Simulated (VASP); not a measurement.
# P2W: cell size against the level of theory, part 2 of 3

How close do the usual functionals, with and without dispersion, come to the cell of P2W? The start is a cell from a database of measured crystal structures.

VASP 6.6.1, plane waves and PAW; the level of theory is named at each step.

Still holding for the runs below: The k-mesh is coarse for a metal.

So far. Step 2 (Relaxation with PBEsol): It ends with a largest force of 0.005 eV/Å and a pressure of 0.01 GPa. The volume lies -1.2 % from that of the database's start, which holds the thermal and zero-point expansion of its experiment. The conventional cell has a = 3.149, b = 11.129 and c = 4.952 Å.

### 3. Relaxation with LDA

This step: LDA; plane waves and PAW (P, W) (VASP 6.6.1).

LDA, the lowest rung, knows the local density alone.

INCAR reads:

```
SYSTEM = P2W
PREC = Accurate
ENCUT = 520
EDIFF = 1E-06
NELM = 100
ISMEAR = -1
SIGMA = 0.05
LREAL = .FALSE.
ALGO = Normal
GGA = CA
NBANDS = 22
LASPH = .TRUE.
LORBIT = 11
LWAVE = .FALSE.
LCHARG = .FALSE.
KPAR = 2
IBRION = 2
NSW = 60
ISIF = 3
EDIFFG = -0.01
```

POSCAR reads:

```
P2W
1.0
    3.1649000000      0.0000000000      0.0000000000
    0.0000000000      0.0000000000      4.9732000000
    1.5824500000     -5.5799500000      0.0000000000
P W
4 2
Direct
    0.4299000000      0.1167000000      0.1402000000
    0.5701000000      0.6167000000      0.8598000000
    0.2980000000      0.8003000000      0.4040000000
    0.7020000000      0.3003000000      0.5960000000
    0.0931400000      0.0000000000      0.8137200000
    0.9068600000      0.5000000000      0.1862800000
```

KPOINTS reads:

```
Automatic mesh
0
Gamma
7 5 7
0 0 0
```

PAW data sets: P and W (PBE family, release 64).

Command:

```
$ mpirun -np 2 vasp_std
```

Output:

```text
[banner, memory and clock lines left out]
running    2 mpi-ranks, on    1 nodes
 distrk:  each k-point on    1 cores,    2 groups
 distr:  one band on    1 cores,    1 groups

 POSCAR found type information on POSCAR P W
 POSCAR found :  2 types and       6 ions
 [... a notice as in an earlier step ...]

 LDA part: xc-table for (Slater(with rela. corr.)+CA(PZ))
 , standard interpolation
 POSCAR, INCAR and KPOINTS ok, starting setup
 FFT: planning ... GRIDC
 FFT: planning ... GRID_SOFT
 FFT: planning ... GRID
 WAVECAR not read
 entering main loop
       N       E                     dE             d eps       ncg     rms          rms(c)
DAV:   1     0.113230137687E+03    0.11323E+03   -0.13957E+04  2112   0.129E+03
DAV:   2    -0.469160994813E+02   -0.16015E+03   -0.15060E+03  2662   0.269E+02
DAV:   3    -0.572580612526E+02   -0.10342E+02   -0.99369E+01  2912   0.597E+01
DAV:   4    -0.575159161534E+02   -0.25785E+00   -0.25608E+00  2852   0.101E+01
DAV:   5    -0.575214703614E+02   -0.55542E-02   -0.55486E-02  2888   0.134E+00    0.388E+01
DAV:   6    -0.558579667832E+02    0.16635E+01   -0.77322E+00  3308   0.139E+01    0.158E+01
DAV:   7    -0.556106509690E+02    0.24732E+00   -0.15610E+00  2824   0.733E+00    0.971E+00
DAV:   8    -0.555164401716E+02    0.94211E-01   -0.27057E-01  3018   0.347E+00    0.479E-01
DAV:   9    -0.555160865922E+02    0.35358E-03   -0.20739E-02  2758   0.828E-01    0.387E-01
DAV:  10    -0.555158575839E+02    0.22901E-03   -0.14539E-03  2692   0.232E-01    0.202E-01
DAV:  11    -0.555157858011E+02    0.71783E-04   -0.36083E-04  2690   0.105E-01    0.766E-02
DAV:  12    -0.555157861540E+02   -0.35291E-06   -0.69235E-05  2708   0.516E-02    0.167E-02
DAV:  13    -0.555157852392E+02    0.91475E-06   -0.44364E-06  2616   0.130E-02
   1 F= -.55515785E+02 E0= -.55510437E+02  d E =-.555158E+02
 curvature:   0.00 expect dE= 0.000E+00 dE for cont linesearch  0.000E+00
 trial: gam= 0.00000 g(F)=  0.535E-02 g(S)=  0.112E+00 ort = 0.000E+00 (trialstep = 0.100E+01)
 search vector abs. value=  0.118E+00
 bond charge predicted
       N       E                     dE             d eps       ncg     rms          rms(c)
DAV:   1    -0.555599422169E+02   -0.44156E-01   -0.42612E+00  2238   0.122E+01    0.500E+00
DAV:   2    -0.554899613859E+02    0.69981E-01   -0.12694E-01  2622   0.215E+00    0.325E+00
DAV:   3    -0.554592793131E+02    0.30682E-01   -0.97775E-02  2400   0.169E+00    0.848E-01
DAV:   4    -0.554582447253E+02    0.10346E-02   -0.52512E-03  2592   0.406E-01    0.223E-01
DAV:   5    -0.554581778229E+02    0.66902E-04   -0.24165E-04  2954   0.830E-02    0.651E-02
DAV:   6    -0.554581751054E+02    0.27175E-05   -0.20964E-05  2662   0.256E-02    0.200E-02
DAV:   7    -0.554581751241E+02   -0.18724E-07   -0.18957E-06  1910   0.963E-03
   2 F= -.55458175E+02 E0= -.55453088E+02  d E =0.576101E-01
[... from here on, the cycles between the ionic steps are left out ...]
   3 F= -.55536345E+02 E0= -.55531092E+02  d E =-.205593E-01
   4 F= -.55536346E+02 E0= -.55531095E+02  d E =-.205611E-01
   5 F= -.55537366E+02 E0= -.55532057E+02  d E =-.101945E-02
   6 F= -.55537395E+02 E0= -.55532095E+02  d E =-.104906E-02
   7 F= -.55537629E+02 E0= -.55532288E+02  d E =-.233136E-03
   8 F= -.55537638E+02 E0= -.55532285E+02  d E =-.242327E-03
   9 F= -.55537669E+02 E0= -.55532287E+02  d E =-.316290E-04
  10 F= -.55537686E+02 E0= -.55532315E+02  d E =-.486265E-04
 curvature:  -0.41 expect dE=-0.228E-04 dE for cont linesearch -0.112E-07
 trial: gam= 0.30188 g(F)=  0.230E-04 g(S)=  0.324E-04 ort =-0.260E-05 (trialstep = 0.826E+00)
 search vector abs. value=  0.764E-04
 bond charge predicted
       N       E                     dE             d eps       ncg     rms          rms(c)
DAV:   1    -0.555377139488E+02   -0.27570E-04   -0.40956E-03  2112   0.332E-01    0.273E-02
DAV:   2    -0.555377047657E+02    0.91831E-05   -0.86003E-05  2882   0.594E-02    0.136E-02
DAV:   3    -0.555377020405E+02    0.27252E-05   -0.11322E-05  2766   0.191E-02    0.757E-03
DAV:   4    -0.555377014064E+02    0.63408E-06   -0.11752E-06  1848   0.695E-03
  11 F= -.55537701E+02 E0= -.55532311E+02  d E =-.150443E-04
 trial-energy change:   -0.000015  1 .order   -0.000016   -0.000045    0.000013
 step:   0.6420(harm=  0.6420)  dis= 0.00056  next Energy=   -55.537704 (dE=-0.175E-04)
 reached required accuracy - stopping structural energy minimisation
```

It took 3.3 min on 2 MPI ranks of AMD EPYC 7R43, shared host; peak memory 0.4 GiB; 6.4 min of CPU time.

From OUTCAR (step 3):

```text
 Found     48 irreducible k-points:

   NELECT =      32.0000    total number of electrons

 E-fermi :   9.2458

 k-point     1 :       0.0000    0.0000    0.0000
  band No.  band energies     occupation
    ...
     12       6.6959      2.00000
     13       7.0744      2.00000
     14       7.6750      2.00000
     15       7.9899      2.00000
     16       8.3435      2.00000
     17       9.5575      0.00392
     18      10.6118      0.00000
     19      10.6296      0.00000
     20      11.2895      0.00000
     21      12.1522      0.00000
    ...

 k-point     2 :       0.1429    0.0000    0.0000
  band No.  band energies     occupation
    ...
     12       6.5465      2.00000
     13       6.8450      2.00000
     14       7.4643      2.00000
     15       8.2654      2.00000
     16       8.7861      1.99980
     17      10.0747      0.00000
     18      10.2451      0.00000
     19      11.2521      0.00000
     20      11.4195      0.00000
     21      12.1242      0.00000
    ...

  Total        0.0123560     -0.0272905      0.0034605      0.0000000      0.0000000      0.0000000
  in kB        0.2296729     -0.5072762      0.0643245      0.0000000      0.0000000      0.0000000
  external PRESSURE =      -0.0710929 kB  Pullay stress =       0.0000000 kB

  energy-cutoff  :      520.00
  volume of cell :       86.19
      direct lattice vectors                 reciprocal lattice vectors
     3.141351557  0.000000000  0.000000000     0.318334316  0.090087039  0.000000000
     0.000000000  0.000000000  4.943721211     0.000000000  0.000000000  0.202276778
     1.570675778 -5.550187940  0.000000000     0.000000000 -0.180174079  0.000000000

 POSITION                                       TOTAL-FORCE (eV/Angst)
 -----------------------------------------------------------------------------------
      1.57068     -0.77800      0.57957         0.000000     -0.000872      0.000541
      3.14135     -4.77218      3.05143         0.000000      0.000872      0.000541
      1.57068     -2.25201      3.95272         0.000000      0.000818     -0.000771
      3.14135     -3.29818      1.48085         0.000000     -0.000818     -0.000771
      1.57068     -4.51673      0.00111         0.000000      0.001730      0.000230
      3.14135     -1.03346      2.47297        -0.000000     -0.001730      0.000230
 -----------------------------------------------------------------------------------
    total drift:                               -0.000000      0.000000      0.000819

  FREE ENERGIE OF THE ION-ELECTRON SYSTEM (eV)
  ---------------------------------------------------
  free  energy   TOTEN  =       -55.5377014064 eV

  energy  without entropy=      -55.5269214706  energy(sigma->0) =      -55.53231144

 total charge
# of ion       s       p       d       tot
------------------------------------------
    1        1.020   1.475   0.000   2.496
    2        1.020   1.475   0.000   2.496
    3        1.028   1.463   0.000   2.491
    4        1.028   1.463   0.000   2.491
    5        0.559   0.681   4.547   5.787
    6        0.559   0.681   4.547   5.787
--------------------------------------------------
tot          5.214   7.239   9.094  21.548

[... 9 parts as in an earlier step ...]

[... 5 further parts left out ...]
```

CONTCAR:

```
P2W
   1.00000000000000
     3.1413515569842669    0.0000000000000000    0.0000000000000000
     0.0000000000000000    0.0000000000000000    4.9437212110994739
     1.5706757784921335   -5.5501879403123633    0.0000000000000000
  P               W
     4     2
Direct
     0.4299119123230887    0.1172339461584525    0.1401761753538299
     0.5700880876769113    0.6172339461584525    0.8598238246461702
     0.2971232319807127    0.7995425138215507    0.4057535360385817
     0.7028767680192873    0.2995425138215507    0.5942464639614182
     0.0931013421687829    0.0002235400199984    0.8137973156624342
     0.9068986578312170    0.5002235400199985    0.1862026843375659
```

The PAW data sets were made with PBE, though LDA sets exist; this is a small mismatch.

Step by step:

```tsv
step	energy less that of the first step (eV)	largest force (eV/Å)	pressure (GPa)	volume (Å³)
1	0.0000	0.1964	-3.93	87.83
2	0.0576	0.3024	8.70	83.34
3	-0.0206	0.1446	0.04	86.27
4	-0.0206	0.1454	0.12	86.24
5	-0.0216	0.0669	-0.01	86.24
6	-0.0216	0.0513	0.02	86.24
7	-0.0218	0.0160	-0.10	86.25
8	-0.0219	0.0195	-0.12	86.26
9	-0.0219	0.0121	0.14	86.14
10	-0.0219	0.0147	0.05	86.18
11	-0.0219	0.0017	-0.01	86.19
```

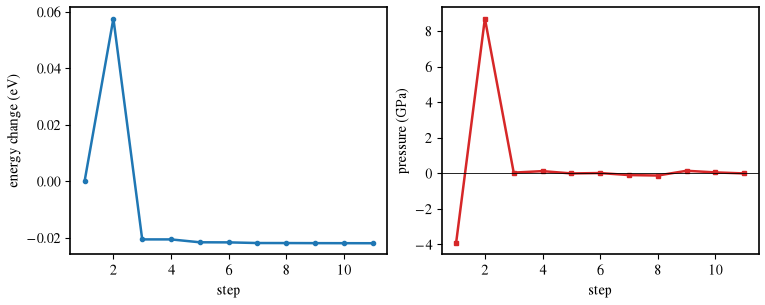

Energy and pressure along the relaxation.

```tsv
conventional cell, symmetrised	before	after	change
a (Å)	3.165	3.141	-0.7 %
b (Å)	11.160	11.100	-0.5 %
c (Å)	4.973	4.944	-0.6 %
volume (Å³/atom)	14.64	14.37	-1.9 %
```

The atoms that moved most (Å, as changes of fractional coordinates times the final cell):

```tsv
atom	dx	dy	dz	length
P3	0.000	-0.010	-0.004	0.010
P4	0.000	0.010	-0.004	0.010
```

The relaxed structure:

```
P W
1.0
     3.14135    0.00000    0.00000
     0.00000    0.00000    4.94372
     1.57068   -5.55019    0.00000
P W
4 2
Cartesian
  1.5707 -0.7780 0.5796
  3.1414 -4.7722 3.0514
  1.5707 -2.2520 3.9527
  3.1414 -3.2982 1.4809
  1.5707 -4.5167 0.0011
  3.1414 -1.0335 2.4730
```

This step gave:

| Quantity | Value |
| --- | --- |
| free energy (TOTEN) | -55.5377 eV |
| energy at zero smearing | -55.5323 eV |
| Fermi energy | 9.246 eV |
| pressure | -0.007109 GPa |
| SCF cycles over all ionic steps | 60 |

It ends at 14.37 Å³/atom, -1.9 % from the start, with -0.01 GPa left. The conventional cell has a = 3.141, b = 11.100 and c = 4.944 Å.

### 4. Relaxation with PBE

This step: PBE; plane waves and PAW (P, W) (VASP 6.6.1).

PBE, the usual starting point, adds the gradient of the density.

Changes to INCAR since step 3:

```diff
@@ -9,3 +9,3 @@
 ALGO = Normal
-GGA = CA
+GGA = PE
 NBANDS = 22
```

POSCAR is that of step 3.

KPOINTS is that of step 3.

Command:

```
$ mpirun -np 2 vasp_std
```

Output:

```text
[banner, memory and clock lines left out]
running    2 mpi-ranks, on    1 nodes
[...]
LDA part: xc-table for (Slater+PW92), standard interpolation
 POSCAR, INCAR and KPOINTS ok, starting setup
[...]
entering main loop
       N       E                     dE             d eps       ncg     rms          rms(c)
DAV:   1     0.117963385031E+03    0.11796E+03   -0.13957E+04  2112   0.129E+03
DAV:   2    -0.413951977647E+02   -0.15936E+03   -0.14995E+03  2672   0.267E+02
DAV:   3    -0.516188660707E+02   -0.10224E+02   -0.98205E+01  2936   0.590E+01
DAV:   4    -0.518631605391E+02   -0.24429E+00   -0.24259E+00  2860   0.971E+00
[...]
DAV:  12    -0.499101626249E+02   -0.10803E-04   -0.63102E-05  2706   0.524E-02    0.185E-02
DAV:  13    -0.499101607694E+02    0.18555E-05   -0.51877E-06  2694   0.131E-02    0.935E-03
DAV:  14    -0.499101597920E+02    0.97738E-06   -0.16051E-06  2036   0.807E-03
   1 F= -.49910160E+02 E0= -.49904744E+02  d E =-.499102E+02
[... from here on, the cycles between the ionic steps are left out ...]
   2 F= -.49883282E+02 E0= -.49877788E+02  d E =0.268776E-01
   3 F= -.49921725E+02 E0= -.49916287E+02  d E =-.115656E-01
   4 F= -.49921723E+02 E0= -.49916286E+02  d E =-.115636E-01
   5 F= -.49922170E+02 E0= -.49916843E+02  d E =-.446564E-03
   6 F= -.49922186E+02 E0= -.49916884E+02  d E =-.462912E-03
   7 F= -.49922248E+02 E0= -.49916944E+02  d E =-.612430E-04
   8 F= -.49922248E+02 E0= -.49916944E+02  d E =-.613845E-04
   9 F= -.49922263E+02 E0= -.49916967E+02  d E =-.156970E-04
  10 F= -.49922269E+02 E0= -.49916971E+02  d E =-.217078E-04
[...]
reached required accuracy - stopping structural energy minimisation
```

Run time: 3.2 min. Hardware: 2 MPI ranks; peak memory 0.45 GiB.

Parts of OUTCAR (step 4):

```text
  Total        0.0047646     -0.0014590      0.0370769      0.0000000      0.0000000      0.0000000
  in kB        0.0856567     -0.0262300      0.6665547      0.0000000      0.0000000      0.0000000
  external PRESSURE =       0.2419938 kB  Pullay stress =       0.0000000 kB

 POSITION                                       TOTAL-FORCE (eV/Angst)
 -----------------------------------------------------------------------------------
      1.59227     -0.78081      0.58487         0.000000     -0.000148     -0.004371
      3.18455     -4.81932      3.08351        -0.000000      0.000148     -0.004371
      1.59227     -2.26062      3.99788         0.000000      0.001169      0.004626
      3.18455     -3.33950      1.49924        -0.000000     -0.001169      0.004626
      1.59227     -4.55640      4.99702         0.000000      0.002467     -0.000255
      3.18455     -1.04373      2.49838        -0.000000     -0.002467     -0.000255
 -----------------------------------------------------------------------------------
    total drift:                               -0.000000      0.000001      0.000358

  FREE ENERGIE OF THE ION-ELECTRON SYSTEM (eV)
  ---------------------------------------------------
  free  energy   TOTEN  =       -49.9222693805 eV

  energy  without entropy=      -49.9116723460  energy(sigma->0) =      -49.91697086

[... 2 parts as in an earlier step ...]

[... 2 further parts left out ...]
[key lines of the parts left out:]
E-fermi :   9.0307
```

Step by step:

```tsv
step	energy less that of the first step (eV)	largest force (eV/Å)	pressure (GPa)	volume (Å³)
1	0.0000	0.0892	3.02	87.83
2	0.0269	0.2237	-5.10	91.38
3	-0.0116	0.0586	-0.01	89.06
4	-0.0116	0.0578	0.04	89.04
5	-0.0120	0.0227	0.06	89.07
6	-0.0120	0.0214	0.06	89.08
7	-0.0121	0.0137	-0.08	89.16
8	-0.0121	0.0141	-0.08	89.15
9	-0.0121	0.0063	0.06	89.10
10	-0.0121	0.0048	0.02	89.12
```

```tsv
conventional cell, symmetrised	before	after	change
a (Å)	3.165	3.185	+0.6 %
b (Å)	11.160	11.200	+0.4 %
c (Å)	4.973	4.997	+0.5 %
volume (Å³/atom)	14.64	14.85	+1.5 %
```

The relaxed structure:

```xyz
6
Lattice="3.1845 0.0000 0.0000 0.0000 0.0000 4.9973 1.5923 -5.6001 0.0000" Properties=species:S:1:pos:R:3 pbc="T T T"
P     1.5923   -0.7808    0.5849
P     3.1845   -4.8193    3.0835
P     1.5923   -2.2606    3.9979
P     3.1845   -3.3395    1.4992
W     1.5923   -4.5564   -0.0003
W     3.1845   -1.0437    2.4984
```

It ends at 14.85 Å³/atom, +1.5 % from the start, with 0.02 GPa left. The conventional cell has a = 3.185, b = 11.200 and c = 4.997 Å.

### 5. Relaxation with r2SCAN

This step: r2SCAN; plane waves and PAW (P, W) (VASP 6.6.1).

r2SCAN adds the kinetic-energy density, costs more than a GGA and is run with LASPH.

Changes to INCAR since step 4:

```diff
@@ -9,5 +9,5 @@
 ALGO = Normal
-GGA = PE
+METAGGA = R2SCAN
+LASPH = .TRUE.
 NBANDS = 22
-LASPH = .TRUE.
 LORBIT = 11
```

POSCAR is that of step 4.

KPOINTS is that of step 4.

Command:

```
$ mpirun -np 2 vasp_std
```

Output:

```text
[banner, memory and clock lines left out]
running    2 mpi-ranks, on    1 nodes
[...]
[... a notice as in an earlier step ...]

 LDA part: xc-table for (None), standard interpolation
 POSCAR, INCAR and KPOINTS ok, starting setup
[...]
entering main loop
       N       E                     dE             d eps       ncg     rms          rms(c)
DAV:   1     0.309085765302E+02    0.30909E+02   -0.14538E+04  2112   0.135E+03
DAV:   2    -0.134196766982E+03   -0.16511E+03   -0.15508E+03  2648   0.279E+02
DAV:   3    -0.145086092680E+03   -0.10889E+02   -0.10459E+02  2936   0.622E+01
DAV:   4    -0.145355371292E+03   -0.26928E+00   -0.26737E+00  2850   0.103E+01
[...]
DAV:  12    -0.141261239803E+03   -0.57492E-04   -0.93227E-05  3056   0.742E-02    0.249E-02
DAV:  13    -0.141261238171E+03    0.16320E-05   -0.63331E-06  2610   0.190E-02    0.100E-02
DAV:  14    -0.141261237896E+03    0.27511E-06   -0.11278E-06  1892   0.760E-03
   1 F= -.14126124E+03 E0= -.14125603E+03  d E =-.141261E+03
[... from here on, the cycles between the ionic steps are left out ...]
   2 F= -.14126551E+03 E0= -.14126045E+03  d E =-.427405E-02
   3 F= -.14126570E+03 E0= -.14126062E+03  d E =-.445972E-02
   4 F= -.14126684E+03 E0= -.14126193E+03  d E =-.114692E-02
   5 F= -.14126722E+03 E0= -.14126225E+03  d E =-.152445E-02
   6 F= -.14126755E+03 E0= -.14126262E+03  d E =-.325074E-03
   7 F= -.14126759E+03 E0= -.14126265E+03  d E =-.372447E-03
   8 F= -.14126765E+03 E0= -.14126273E+03  d E =-.601702E-04
 trial-energy change:   -0.000060  1 .order   -0.000062   -0.000094   -0.000030
 step:   1.2523(harm=  1.2523)  dis= 0.00137  next Energy=  -141.267663 (dE=-0.688E-04)
 reached required accuracy - stopping structural energy minimisation
```

The job ended after 12 min (2 MPI ranks; peak memory 0.49 GiB).

Parts of OUTCAR (step 5):

```text
  Total       -0.0157274      0.0115371      0.0150127      0.0000000      0.0000000      0.0000000
  in kB       -0.2853230      0.2093038      0.2723581      0.0000000      0.0000000      0.0000000
  external PRESSURE =       0.0654463 kB  Pullay stress =       0.0000000 kB

 POSITION                                       TOTAL-FORCE (eV/Angst)
 -----------------------------------------------------------------------------------
      1.58972     -0.77295      0.58387         0.000000      0.001807     -0.004934
      3.17943     -4.80215      3.07501        -0.000000     -0.001807     -0.004934
      1.58972     -2.23548      3.98926         0.000000     -0.000893      0.007618
      3.17943     -3.33962      1.49812         0.000000      0.000893      0.007618
      1.58972     -4.53557      4.97788         0.000000      0.005259     -0.002684
      3.17943     -1.03953      2.48674        -0.000000     -0.005259     -0.002684
 -----------------------------------------------------------------------------------
    total drift:                               -0.000000      0.000001     -0.001121

  FREE ENERGIE OF THE ION-ELECTRON SYSTEM (eV)
  ---------------------------------------------------
  free  energy   TOTEN  =      -141.2676546901 eV

  energy  without entropy=     -141.2577998719  energy(sigma->0) =     -141.26272728

[... 2 parts as in an earlier step ...]

[... 2 further parts left out ...]
[key lines of the parts left out:]
E-fermi :   9.0885
```

[end of part 2 of 3]

[Lines on the potential files, build, host, timing and source positions are cut from VASP's logs without a mark.]

[Logs are printed without paths, hosts, clocks, repeated set-up lines and the standing remarks that a program may print on its own settings, such as how far it seeks lower states.]

[Hosts, paths, dates, database ids (printed as entryN), source tags and the programs' standing remarks are cut or masked in the printed files.]

[A measured line is paired with the nearest computed mode of its activity, which favours agreement.]

[In band tables of VASP the shares of atoms and orbitals are scaled to a sum of 1 inside the atoms' spheres.]
